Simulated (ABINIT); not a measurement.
# SiC: zero-point motion and the gap

Moissanite 3C (SiC), cubic, space group F4̄3m (No. 216), with a = 4.358 Å. The shift comes from the electron–phonon self-energy, computed by ABINIT with LDA and summed on 24 × 24 × 24 phonon wavevectors, taken at the Kohn–Sham energies.

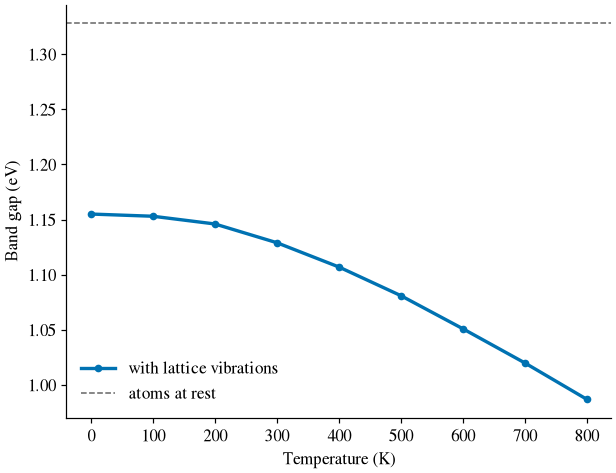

Zero-point motion lowers the gap by 173 meV. At 300 K the shift is −199 meV. Above about 500 K the curve is nearly straight, with a slope of −0.31 meV/K. Thermal expansion is left out, and the gap of the resting crystal, 1.33 eV, is that of LDA, which is too small as a rule.

Wall times in the study that this comes from, which may hold more runs than are used here (ABINIT, LDA, SiC, 2 atoms, cutoff 41 Ha, q-mesh 4×4×4), all on 4 MPI ranks of Arm Neoverse V1, shared host:

| run | k-mesh | dense mesh | wall time |
| --- | --- | --- | --- |
| phonons and first-order potentials by linear response | 8×8×8 | – | 14 min |
| electron-phonon self-energy | 24×24×24 | 24×24×24 | 82 s |

Each time is that of one step. Some steps read the files of earlier runs, which need not all be listed here.
